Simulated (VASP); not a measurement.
# The band structure of Bi₂Se₃, by element

Paraguanajuatite (Bi₂Se₃), trigonal, space group R3̄m (No. 166), a = 4.143 Å and c = 28.636 Å. Computed with r²SCAN in VASP (4 × 4 × 4 k-points). The size of the dots shows how much of each state lies on each element, as shares of the weight projected on atoms.

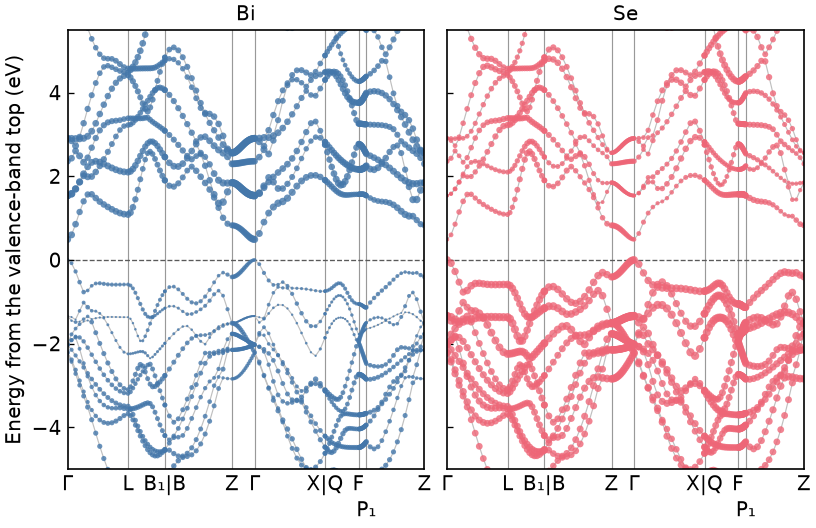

At the valence-band top, at Γ, 81 % of the weight lies on Se and 19 % on Bi. At the conduction-band bottom, at Γ, 72 % of the weight lies on Bi and 28 % on Se. Both band edges lie at Γ on this path. The smallest gap on the path, 0.49 eV, is a vertical one to within 0.01 eV. Spin–orbit coupling is left out; with Bi in the crystal it would split and shift some of these bands, gaps included.

The run (VASP, SCF and bands, r2SCAN, Bi2Se3, 5 atoms, k-mesh 4×4×4, cutoff 400 eV) took 6.7 min on 8 MPI ranks of Intel Xeon 6975P-C (Granite Rapids), shared host.
